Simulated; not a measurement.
**Cost against accuracy in the optics of PbS (Galena)**

How far do the settings move the optical read-outs of PbS (Galena)? The cell comes from an older database entry, whose edges can differ from later determinations, mostly by under a per cent.

Method: DFT, PBE, plane-wave PAW, default files, scalar-relativistic, independent-particle optical response without local fields.

The database entry behind the starting cell differs from later determinations by our own check (about 0.1 % short), so it need not match the best structure at ambient conditions.

In doubt: masses and optical values from hybrid runs of this build are listed as unsure, which bears on optical spectra.

### 1. Starting point

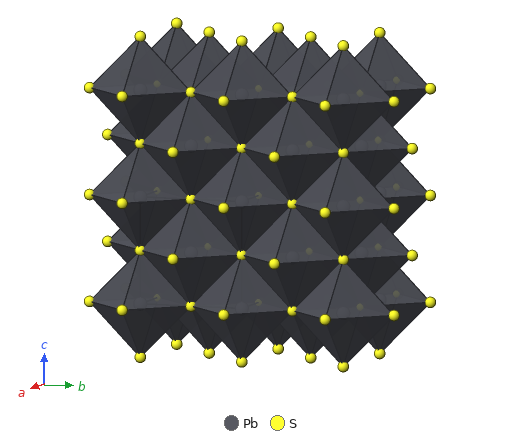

The starting structure, seen slightly off an axis (lead dark grey, sulfur yellow). 1×2×2 cells are drawn. This picture shows the conventional cell, with its axes. Some periodic images of atoms are drawn too.

### 2. Spectrum

The spectrum is a sum over vertical transitions between filled and empty bands at the fixed density, so many empty bands are needed.

input.yaml reads:

```yaml
crystal:
  lattice:
    - [0.0, 2.96575, 2.96575]
    - [2.96575, 0.0, 2.96575]
    - [2.96575, 2.96575, 0.0]
  atoms:
    - { symbol: Pb, position: [0.0, 0.0, 0.0] }
    - { symbol: S, position: [0.5, 0.5, 0.5] }
kpoints:
  mp_grid: { grid: [7, 7, 7] }
scf:
  occupations: { method: fixed }
hamiltonian:
  xc: pbe
  pseudopotentials: { kind: paw }
output:
  optics:
    e_range: [0, 20]
    de: 0.05
    sigma: 0.1
    nscf_kmesh: { grid: [8, 8, 8] }
    bands: { spectra_wanted_up_to: 20 }
```

The run is started by

```console
dft run input.yaml --threads 4 --pin off --max-ram 8192MiB --backend cpu --events-out ev --progress --plain --runs-dir out
```

Numbers of over 12 decimals in the logs are rounded to 6 here.

Log:

```text
[...]
Crystal: 2 atoms, lattice volume = 52.172 Å³
Basis set: ecut = 420 eV, 965 PW (Γ)
Bands: 14, of which v1, the nominal top of the filled ones, is band 10 counted from 1 (9 counted from 0)
[...]
Space group: Fm-3m (ITA 225), of the structure as read, at distance tolerance 3.7e-5 Å
k-points: 20 of 343
[...]
preconditioner: auto → none  [insulator: Δε(μ)=0.954 eV  Ē_g=15.460 eV  n_scr=14 (ndim 8)  ℏωp=23.0 eV  f_vac=0.000  ε∞_Penn≈3.2]
[...]
SCF 1 converged in 10 iterations: F = -12809.559464 eV  dr2 = 1.63e-15
[...]
SCF converged after 10 iterations
Free energy (F): -12809.559464 eV
[...]
Fermi energy:    8.192813 eV
[...]
(head of the table of spectra)
# eps_inf(xx yy zz) = 17.867092 17.867092 17.867092
# eps_inf_bands = all
# eps_inf_summed_bands(xx yy zz) = 17.799010 17.799010 17.799010
# eps_inf_completed(xx yy zz) = 17.867092 17.867092 17.867092
# k_sum = mesh_cells
# eps2_relative_error = 0.0080
# eps_inf_relative_error = 0.0037
# f_sum_n_eff(xx yy zz) = 16.981882 16.981882 16.981882 of n_electrons = 20.000000
# f_sum_n_eff_momentum_only(xx yy zz) = 13.458716 13.458716 13.458716
# n_bands = 35
# n_bands_set_by = photon_energy
# valid_up_to_ev = 25.392964
# evaluated_top_ev = 48.300000
# all_electron_strengths = true
# band_completion = completed
# lanczos_steps = 7
# wanted_up_to_ev = 20.000000
# change_inside_cells = 0.0008 (estimated)
```

It took 3.7 s on 4 threads of Intel Xeon Platinum 8488C (Sapphire Rapids), shared host; peak memory 0.68 GiB; 13 s of CPU time.

Read-outs, printed or worked out from the files:

```
electronic dielectric constant ε∞, mean over x, y and z (by symmetry where fewer were run)                                                          : 17.87
absorption onset, first axis (α over 10⁴ cm⁻¹, or the direct gap if that lies higher)                                                               : 0.5674 eV
main peak of Im epsilon, first axis                                                                                                                 : 3.023 eV
centre of weight of the strongest loss peak in the window                                                                                           : 15.43 eV
photocurrent from vertical transitions in a film 500 nm thick on a perfect mirror (two passes), AM1.5G, no front reflection, all carriers collected : 62.86 mA/cm²
least direct gap on the mesh                                                                                                                        : 0.3578 eV
bands summed                                                                                                                                        : 35
spectra valid up to                                                                                                                                 : 25.39 eV
program's estimate of the k-sum error in Im epsilon                                                                                                 : 0.8 %
electrons in the f-sum                                                                                                                              : 16.98
```

The Im ε, any direction has structure finer than the step of the table below, so its rows give means over 1 eV, whole bins alone (the curve runs from 0 to 20 eV). Peaks (eV: height): 3.0: 37.6.

Table of Im ε, any direction by photon energy; means over each step:

```
photon energy (eV)  Im ε, any direction
                 1                 2.98
                 2                 12.1
                 3                 30.2
                 4                 12.7
                 5                 5.62
                 6                 3.17
                 7                 3.22
                 8                 2.65
                 9                 3.21
                10                 2.32
                11                 1.87
                12                 1.46
                13                0.897
                14                0.516
                15                0.389
                16                0.313
                17                0.246
                18                0.407
                19                0.629
```

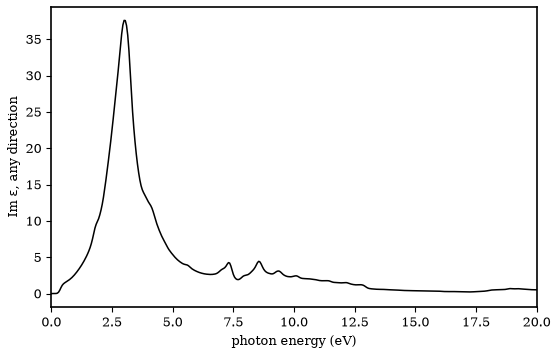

Im ε, any direction, plotted against photon energy.

### 3. Base functional on a coarse mesh, 7×7×7

A hybrid is affordable only on a coarse mesh and without interpolation, so the base functional is run as a yardstick in that way too.

input.yaml, the sections that differ from step 2:

```yaml
kpoints:
  mp_grid: { grid: [5, 5, 5] }
scf:
  occupations: { method: fixed }
  n_extra_bands: 12
output:
  optics:
    e_range: [0, 12]
    de: 0.05
    sigma: 0.2
    nscf_kmesh: { grid: [7, 7, 7] }
    kdotp_interpolation: "off"
    bands: scf
# crystal, hamiltonian: as in step 2
```

Log:

```text
[...]
Crystal: 2 atoms, lattice volume = 52.172 Å³
Basis set: ecut = 420 eV, 965 PW (Γ)
Bands: 22, of which v1, the nominal top of the filled ones, is band 10 counted from 1 (9 counted from 0)
[...]
k-points: 10 of 125
[...]
SCF 1 converged in 10 iterations: F = -12809.570376 eV  dr2 = 2.40e-14
[...]
SCF converged after 10 iterations
Free energy (F): -12809.570376 eV
[...]
Fermi energy:    8.046125 eV
[...]
(head of the table of spectra)
# eps_inf(xx yy zz) = 15.934168 15.934168 15.934168
# eps_inf_bands = summed_by_request
# eps_inf_summed_bands(xx yy zz) = 15.934168 15.934168 15.934168
# k_sum = mesh_points (output.optics.kdotp_interpolation: off)
# eps_inf_relative_error = 0.1427
# f_sum_n_eff(xx yy zz) = 11.731854 11.731854 11.731854 of n_electrons = 20.000000
# f_sum_n_eff_momentum_only(xx yy zz) = 10.877261 10.877261 10.877261
# n_bands = 22
# valid_up_to_ev = 15.611289
# evaluated_top_ev = 37.850000
# all_electron_strengths = true
```

Run time: 1.1 s. Hardware: 4 threads; peak memory 0.38 GiB; 2.9 s of CPU time.

Numbers from this step:

- electronic dielectric constant ε∞, mean over x, y and z (by symmetry where fewer were run): 15.93
- least direct gap on the mesh: 0.9518 eV
- bands summed: 22
- spectra valid up to: 15.61 eV
- electrons in the f-sum: 11.73

The sum runs over mesh points 0.26 Å⁻¹ apart with no interpolation, so peaks are partly noise of the mesh and static values carry its error.

The runs together. Table of Im ε by photon energy; read off at these points:

| photon energy (eV) | base run | base functional on a coarse mesh, 7×7×7 |
| --- | --- | --- |
| 0.0 | 0 | 0 |
| 1.0 | 2.75 | 0.296 |
| 1.6 | 6.34 | 16.2 |
| 2.0 | 10.8 | 2.12 |
| 3.0 | 37.6 | 56.3 |
| 4.0 | 12.6 | 18.6 |
| 5.0 | 5.37 | 5.87 |
| 6.0 | 3.03 | 1.97 |
| 7.0 | 3.26 | 2.98 |
| 8.0 | 2.51 | 3.73 |
| 9.0 | 2.75 | 2.17 |
| 10.0 | 2.39 | 3.38 |
| 11.0 | 1.83 | 1.82 |
| 12.0 | 1.48 | 1.61 |
| 13.0 | 0.837 | - |
| 14.0 | 0.515 | - |
| 15.0 | 0.388 | - |
| 16.0 | 0.322 | - |
| 17.0 | 0.238 | - |
| 18.0 | 0.405 | - |
| 19.0 | 0.667 | - |
| 20.0 | 0.514 | - |

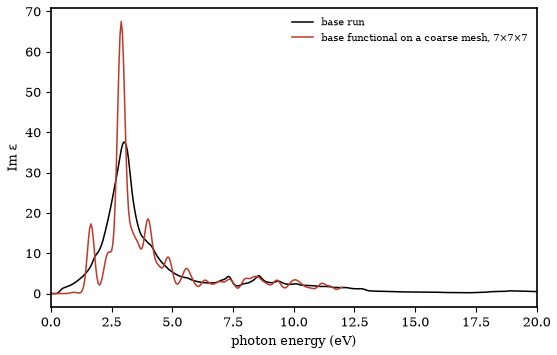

Im ε, plotted against photon energy.

ε∞ goes from 17.9 to 15.9 and the least direct gap goes from 0.358 to 0.952 eV, in 30 % of the base run's time. The lines are 0.2 eV wide here and 0.1 eV there, which moves peaks by itself. This run lacks the estimate for the higher bands; the summed bands alone gave 17.8 in the other.

### 4. Hybrid HSE06

A hybrid functional mixes in exact exchange, which opens the gap towards quasiparticle values at a higher cost.

This step: DFT, HSE06, plane-wave PAW, default files, scalar-relativistic, independent-particle optical response without local fields.

Edit input.yaml of step 3 so:

```diff
@@ -14,3 +14,3 @@
 hamiltonian:
-  xc: pbe
+  xc: hse06
   pseudopotentials: { kind: paw }
@@ -22,3 +22,2 @@
     nscf_kmesh: { grid: [7, 7, 7] }
-    kdotp_interpolation: "off"
     bands: scf
```

Log:

```text
[...]
Crystal: 2 atoms, lattice volume = 52.172 Å³
Basis set: ecut = 420 eV, 965 PW (Γ)
Bands: 22, of which v1, the nominal top of the filled ones, is band 10 counted from 1 (9 counted from 0)
[...]
k-points: 10 of 125
[...]
SCF 3 converged in 6 iterations: F = -12813.694641 eV  dr2 = 2.99e-13
[...]
SCF 4 converged in 2 iterations: F = -12813.694641 eV  dr2 = 3.56e-12
[...]
Free energy (F): -12813.694641 eV
[...]
Fermi energy:    7.798436 eV
[...]
(head of the table of spectra)
# eps_inf(xx yy zz) = 11.988675 11.988675 11.988675
# eps_inf_bands = summed_by_request
# eps_inf_summed_bands(xx yy zz) = 11.988675 11.988675 11.988675
# k_sum = mesh_points (a hybrid's exchange is known at the k-points alone)
# f_sum_n_eff(xx yy zz) = 13.150752 13.150752 13.150752 of n_electrons = 20.000000
# f_sum_n_eff_momentum_only(xx yy zz) = 9.647186 9.647186 9.647186
# n_bands = 22
# valid_up_to_ev = 10.796233
# loss_band_truncation_warned_of = loss_summed_bands_xx loss_summed_bands_yy loss_summed_bands_zz
# evaluated_top_ev = 40.900000
# all_electron_strengths = true
```

Wall time 3.5 min (4 threads); peak memory 1.3 GiB; 13 min of CPU time.

This step gave:

| Property | Result |
| --- | --- |
| electronic dielectric constant ε∞, mean over x, y and z (by symmetry where fewer were run) | 11.99 |
| least direct gap on the mesh | 1.306 eV |
| spectra valid up to | 10.80 eV |
| electrons in the f-sum | 13.15 |

The sum runs over mesh points 0.26 Å⁻¹ apart with no interpolation, so peaks are partly noise of the mesh and static values carry its error.

The runs together. The Im ε by photon energy; read off at these points:

| photon energy (eV) | yardstick | hybrid HSE06 |
| --- | --- | --- |
| 0.0 | 0 | 0 |
| 1.0 | 0.296 | 0.0838 |
| 1.6 | 16.2 | 0.101 |
| 2.0 | 2.12 | 4.44 |
| 3.0 | 56.3 | 4.12 |
| 3.6 | 12.4 | 50.4 |
| 4.0 | 18.6 | 13.1 |
| 5.0 | 5.87 | 12.9 |
| 6.0 | 1.97 | 3.40 |
| 7.0 | 2.98 | 1.85 |
| 8.0 | 3.73 | 3.08 |
| 9.0 | 2.17 | 3.48 |
| 10.0 | 3.38 | 2.04 |
| 11.0 | 1.82 | - |
| 12.0 | 1.61 | - |

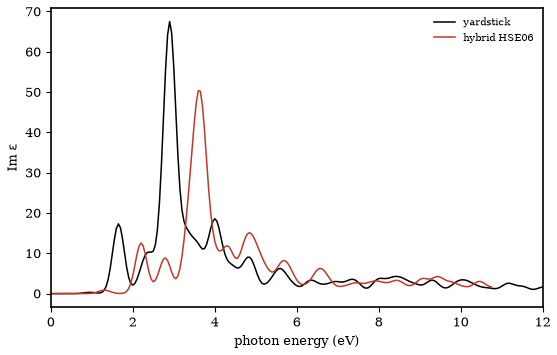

Im ε, plotted against photon energy.

Against “base functional on a coarse mesh, 7×7×7”: ε∞ goes from 15.9 to 12.0 and the least direct gap goes from 0.952 to 1.31 eV, at 191 times that run's time.

### 5. Functional LDA

The cell stays as it is, so only the potential changes with the functional.

This step: DFT, LDA, plane-wave PAW, default files, scalar-relativistic, independent-particle optical response without local fields.

input.yaml reads:

```yaml
crystal:
  lattice:
    - [0.0, 2.96575, 2.96575]
    - [2.96575, 0.0, 2.96575]
    - [2.96575, 2.96575, 0.0]
  atoms:
    - { symbol: Pb, position: [0.0, 0.0, 0.0] }
    - { symbol: S, position: [0.5, 0.5, 0.5] }
kpoints:
  mp_grid: { grid: [7, 7, 7] }
scf:
  occupations: { method: fixed }
hamiltonian:
  xc: lda
  pseudopotentials: { kind: paw }
output:
  optics:
    e_range: [0, 20]
    de: 0.05
    sigma: 0.1
    nscf_kmesh: { grid: [8, 8, 8] }
    bands: { spectra_wanted_up_to: 20 }
```

Log:

```text
[...]
Crystal: 2 atoms, lattice volume = 52.172 Å³
Basis set: ecut = 420 eV, 965 PW (Γ)
Bands: 14, of which v1, the nominal top of the filled ones, is band 10 counted from 1 (9 counted from 0)
[...]
k-points: 20 of 343
[...]
SCF 1 converged in 8 iterations: F = -12472.938450 eV  dr2 = 1.61e-12
[...]
SCF converged after 8 iterations
Free energy (F): -12472.938450 eV
[...]
Fermi energy:    7.823450 eV
[...]
(head of the table of spectra)
# eps_inf(xx yy zz) = 20.722902 20.722902 20.722902
# eps_inf_bands = all
# eps_inf_summed_bands(xx yy zz) = 20.654531 20.654531 20.654531
# eps_inf_completed(xx yy zz) = 20.722902 20.722902 20.722902
# k_sum = mesh_cells
# eps2_relative_error = 0.0034
# eps_inf_relative_error = 0.0037
# f_sum_n_eff(xx yy zz) = 16.955228 16.955228 16.955228 of n_electrons = 20.000000
# f_sum_n_eff_momentum_only(xx yy zz) = 13.495317 13.495317 13.495317
# n_bands = 35
# n_bands_set_by = photon_energy
# valid_up_to_ev = 25.272503
# evaluated_top_ev = 48.100000
# all_electron_strengths = true
# band_completion = completed
# lanczos_steps = 7
# wanted_up_to_ev = 20.000000
# change_inside_cells = 0.0007 (estimated)
```

Wall time 6.2 s (4 threads); peak memory 0.67 GiB.

This step gave:

- electronic dielectric constant ε∞, mean over x, y and z (by symmetry where fewer were run): 20.72
- absorption onset, first axis (α over 10⁴ cm⁻¹, or the direct gap if that lies higher): 0.4365 eV
- main peak of Im epsilon, first axis: 2.864 eV
- centre of weight of the strongest loss peak in the window: 15.30 eV
- photocurrent from vertical transitions in a film 500 nm thick on a perfect mirror (two passes), AM1.5G, no front reflection, all carriers collected: 65.69 mA/cm²
- least direct gap on the mesh: 0.2316 eV
- bands summed: 35
- spectra valid up to: 25.27 eV
- program's estimate of the k-sum error in Im epsilon: 0.34 %
- electrons in the f-sum: 16.96

The Im ε has structure finer than the step of the table below, so its rows give means over 1 eV, whole bins alone (the curve runs from 0 to 20 eV). Peaks (eV: height): base run 3.0: 37.6; functional LDA 2.9: 40.9.

The runs together. The Im ε by photon energy; means over each step:

```
photon energy (eV)  base run  functional LDA
                 1      2.98            4.30
                 2      12.1            16.2
                 3      30.2            31.1
                 4      12.7            11.6
                 5      5.62            5.06
                 6      3.17            2.98
                 7      3.22            3.19
                 8      2.65            2.96
                 9      3.21            2.93
                10      2.32            2.24
                11      1.87            1.80
                12      1.46            1.40
                13     0.897           0.875
                14     0.516           0.497
                15     0.389           0.376
                16     0.313           0.310
                17     0.246           0.263
                18     0.407           0.476
                19     0.629           0.637
```

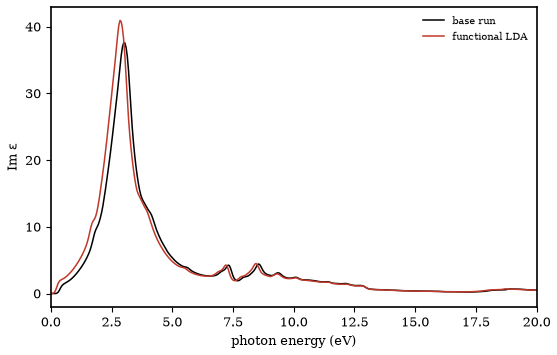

Im ε against photon energy.

ε∞ goes from 17.9 to 20.7, the least direct gap goes from 0.358 to 0.232 eV, the onset goes from 0.567 to 0.437 eV and the main peak goes from 3.02 to 2.86 eV, at 1.7 times the base run's time.

### 6. Functional r2SCAN

r2SCAN is a meta-GGA; through the kinetic-energy density it tends to open gaps somewhat over a GGA.

This step: DFT, r2SCAN, plane-wave PAW, default files, scalar-relativistic, independent-particle optical response without local fields.

Edit input.yaml of step 5 so:

```diff
@@ -13,3 +13,3 @@
 hamiltonian:
-  xc: lda
+  xc: r2scan
   pseudopotentials: { kind: paw }
```

Log:

```text
[...]
Crystal: 2 atoms, lattice volume = 52.172 Å³
Basis set: ecut = 500 eV, 1363 PW (Γ), exchange–correlation on 128×128×128 points (64 copies of the dense FFT grid, shifted against one another)
Bands: 14, of which v1, the nominal top of the filled ones, is band 10 counted from 1 (9 counted from 0)
[...]
k-points: 20 of 343
[...]
SCF 1 converged in 8 iterations: F = -12827.998931 eV  dr2 = 7.78e-12
[...]
SCF converged after 8 iterations
Free energy (F): -12827.998931 eV
[...]
Fermi energy:    8.120533 eV
[...]
(head of the table of spectra)
# eps_inf(xx yy zz) = 14.490087 14.490087 14.490087
# eps_inf_bands = all
# eps_inf_summed_bands(xx yy zz) = 14.425536 14.425536 14.425536
# eps_inf_completed(xx yy zz) = 14.490087 14.490087 14.490087
# k_sum = mesh_cells
# eps2_relative_error = 0.0009
# eps_inf_relative_error = 0.0037
# f_sum_n_eff(xx yy zz) = 17.801508 17.801508 17.801508 of n_electrons = 20.000000
# f_sum_n_eff_momentum_only(xx yy zz) = 12.825693 12.825693 12.825693
# n_bands = 35
# n_bands_set_by = photon_energy
# valid_up_to_ev = 26.579812
# evaluated_top_ev = 50.200000
# all_electron_strengths = true
# band_completion = completed
# lanczos_steps = 8
# wanted_up_to_ev = 20.000000
# change_inside_cells = 0.0008 (estimated)
```

Elapsed: 8.8 s, on 4 threads; peak memory 0.81 GiB.

This step gave:

```
electronic dielectric constant ε∞, mean over x, y and z (by symmetry where fewer were run)                                                          : 14.49
absorption onset, first axis (α over 10⁴ cm⁻¹, or the direct gap if that lies higher)                                                               : 0.8390 eV
main peak of Im epsilon, first axis                                                                                                                 : 3.409 eV
centre of weight of the strongest loss peak in the window                                                                                           : 16.05 eV
photocurrent from vertical transitions in a film 500 nm thick on a perfect mirror (two passes), AM1.5G, no front reflection, all carriers collected : 54.59 mA/cm²
least direct gap on the mesh                                                                                                                        : 0.6107 eV
spectra valid up to                                                                                                                                 : 26.58 eV
program's estimate of the k-sum error in Im epsilon                                                                                                 : 0.09 %
electrons in the f-sum                                                                                                                              : 17.80
```

The Im ε has structure finer than the step of the table below, so its rows give means over 1 eV, whole bins alone (the curve runs from 0 to 20 eV). Peaks (eV: height): base run 3.0: 37.6; functional r2SCAN 3.4: 32.3.

The runs together. The Im ε by photon energy; means over each step:

```csv
photon energy (eV),base run,functional r2SCAN
1,2.98,1.30
2,12.1,6.71
3,30.2,24.1
4,12.7,17.2
5,5.62,7.41
6,3.17,3.72
7,3.22,2.68
8,2.65,2.84
9,3.21,3.12
10,2.32,2.60
11,1.87,2.10
12,1.46,1.64
13,0.897,1.30
14,0.516,0.642
15,0.389,0.473
16,0.313,0.382
17,0.246,0.293
18,0.407,0.238
19,0.629,0.421
```

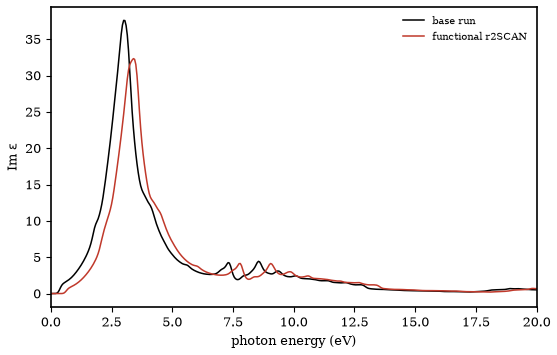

Im ε against photon energy.

ε∞ goes from 17.9 to 14.5, the least direct gap goes from 0.358 to 0.611 eV, the onset goes from 0.567 to 0.839 eV and the main peak goes from 3.02 to 3.41 eV, at 2.4 times the base run's time.

[end of part 1 of 2]

[Logs are printed without paths, hosts, clocks, repeated set-up lines and the standing remarks that a program may print on its own settings, such as how far it seeks lower states.]

[Hosts, paths, dates, database ids (printed as entryN), source tags and the programs' standing remarks are cut or masked in the printed files.]
